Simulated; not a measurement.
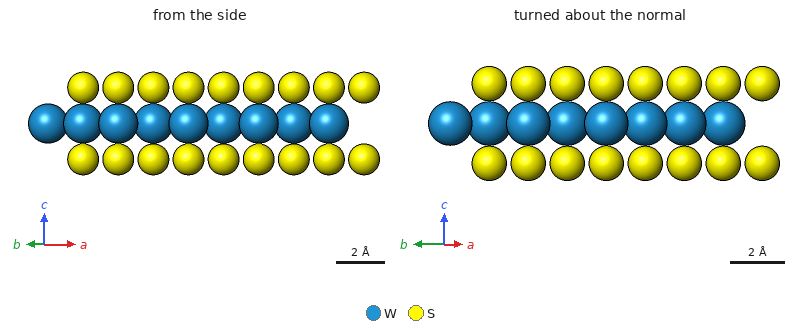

A spheres-only picture of a periodic sheet, seen from the side and turned about the normal. The surface normal points up in side views; the vacuum is left out. 4×3 cells are drawn in the plane, with atoms at the edges repeated.

The cell holds 1 W, 2 S.

Question: Which species face the vacuum on either side?

Answer: The top face ends in S, the bottom face in S. The two faces are alike.

Question: Read the thickness off the scale bar.

Answer: About 3.0 Å from the lowest to the highest atom.

Question: What layers make up the slab, from top to bottom?

Answer: Three planes: S / W / S.

Provenance: a structure listed in the Materials Project. The cell was then strained or its atoms displaced on purpose. It was run through an electronic-structure code as a DFT input.

At this level of theory the run's own cell isn't at rest (compressed, at 16 GPa and forces up to 3.8 eV/Å), so its distances can differ from those at equilibrium, the more so the softer the solid.

Timing: the LDA single point behind this (3 atoms in its input) took 14 s (wall time) on one thread of Intel Xeon at 2.7 GHz, with a peak memory of 0.38 GiB. The host was shared, so the time is rough. The program was a development build.
